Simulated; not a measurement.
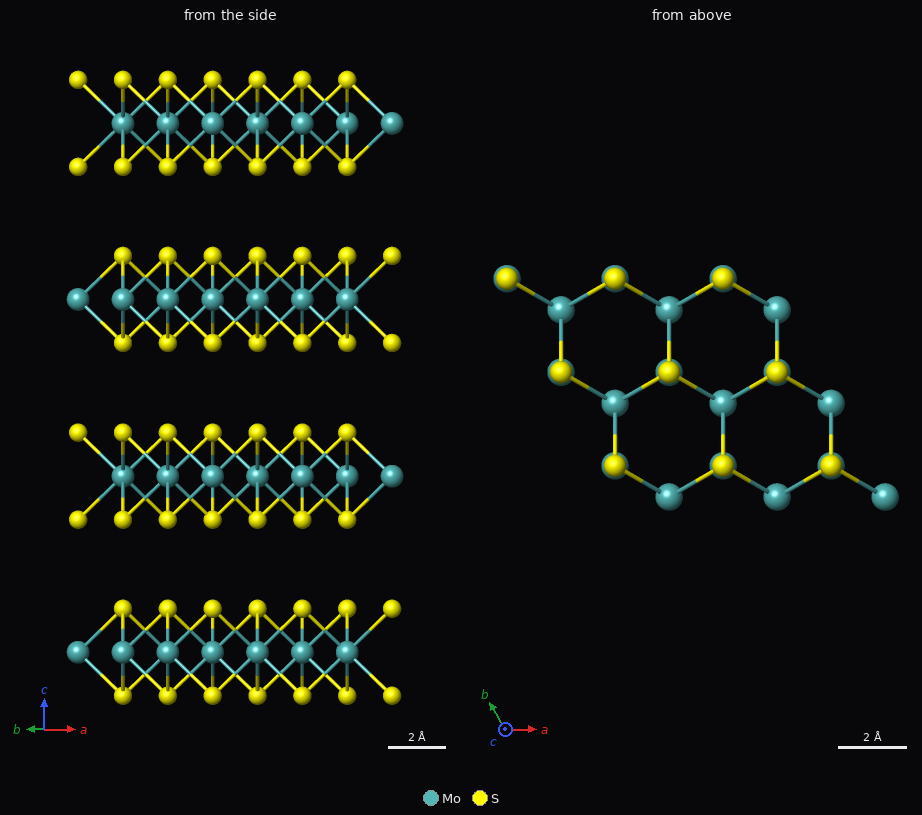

A ball-and-stick picture of a periodic slab, seen from the side and from above. The surface normal points up in side views; the vacuum is left out. 3×3 cells are drawn in the plane, with atoms at the edges repeated.

The cell holds 4 Mo, 8 S.

> Which atoms form the outer planes?

The top face ends in S, the bottom face in S. The two faces are alike.

> How far does the slab extend along the normal?

About 22 Å from the lowest to the highest atom.

> What is the order of the atomic planes, starting from the top?

Twelve planes: S / Mo / S / S / Mo / S / S / Mo / S / S / Mo / S.

The structure was taken from a structure listed in the Materials Project. The atoms were relaxed in a fixed cell with DFT PBEsol, scalar-relativistic, plane waves, PAW.

Time and hardware: a run of the PBEsol relaxation behind this (12 atoms in its input) took 36 s of wall time on 2 threads of Intel Xeon 6975P-C (Granite Rapids), with a peak memory of 0.8 GiB. The host was shared, so the time is rough. The program was a development build.
